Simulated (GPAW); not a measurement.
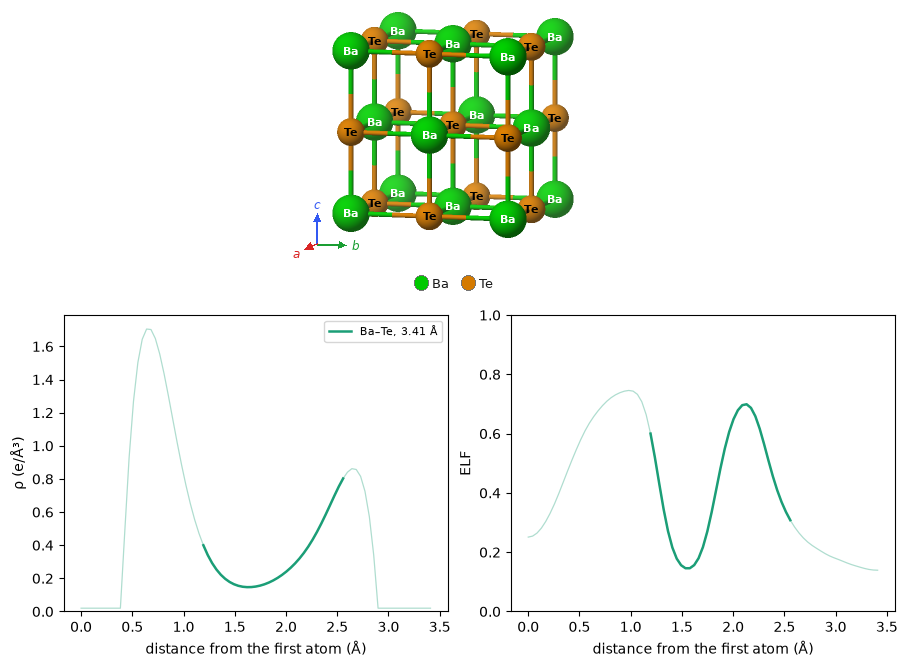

The picture shows: BaTe. Valence pseudo-density and electron localisation function along straight lines between neighbouring atoms. Thin, pale parts lie inside the atomic spheres. The structure is drawn too.

Space group Fm-3m; computed pressure about 4 GPa in this cell.

All numbers below come from GPAW Kohn-Sham DFT of a periodic cell, PBE, GPAW PAW data sets (gpaw-data 1.2.1) in GPAW.

Core electrons are frozen (PAW), and the valence fields are smoothed inside the atomic spheres.

```yaml
crystal:
  lattice:
    - [6.82000, 0.00000, 0.00000]
    - [0.00000, 6.82000, 0.00000]
    - [0.00000, 0.00000, 6.82000]
  atoms:
    - { symbol: Ba, position: [0.00000, 0.00000, 0.00000] }
    - { symbol: Ba, position: [0.50000, 0.50000, 0.00000] }
    - { symbol: Ba, position: [0.50000, 0.00000, 0.50000] }
    - { symbol: Ba, position: [0.00000, 0.50000, 0.50000] }
    - { symbol: Te, position: [0.50000, 0.00000, 0.00000] }
    - { symbol: Te, position: [0.00000, 0.50000, 0.00000] }
    - { symbol: Te, position: [0.00000, 0.00000, 0.50000] }
    - { symbol: Te, position: [0.50000, 0.50000, 0.50000] }
```

What can be read from the curves?

Ba–Te (3.41 Å): the density is about 0.15 e/Å³ at the midpoint; the ELF peaks at about 0.70 in the valence shell of Te, 1.3 Å from its nucleus, and drops to about 0.15 between the two atoms; no shared electron pair shows on this line.

The PBE single point behind this (2 atoms in its input) took 15 s of wall time on one thread of Arm Neoverse V2. The host was shared with other jobs, which can slow a run.
